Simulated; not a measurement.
# ThS₂ seen along its three axes

ThS₂, orthorhombic, space group Pnma (No. 62), a = 7.264 Å, b = 4.286 Å and c = 8.622 Å. The picture shows the structure after relaxing cell and atoms with r²SCAN with rVV10 dispersion.

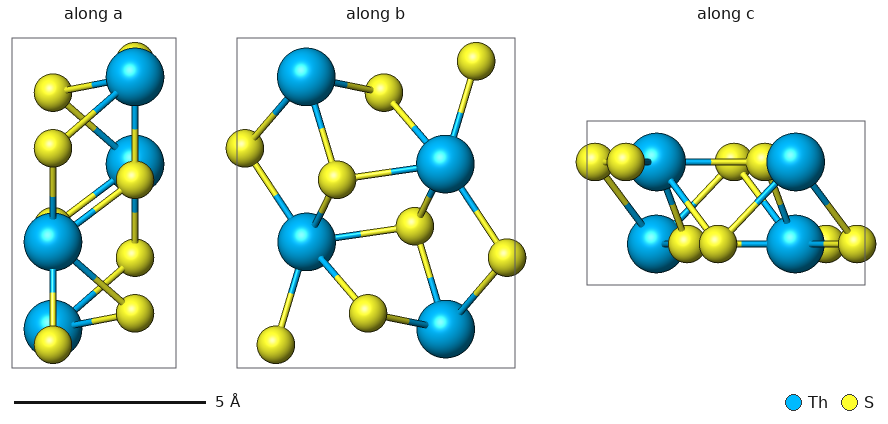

All three outlines are rectangles: b and c (4.29 by 8.62 Å) down a, a and c (7.26 by 8.62 Å) down b and a and b (7.26 by 4.29 Å) down c.

Measured cost: 90 s on 4 threads of Arm Neoverse V1, shared host (cell relaxation, r2SCAN+rVV10, ThS2, 12 atoms, k-mesh 4×6×3, cutoff 500 eV).
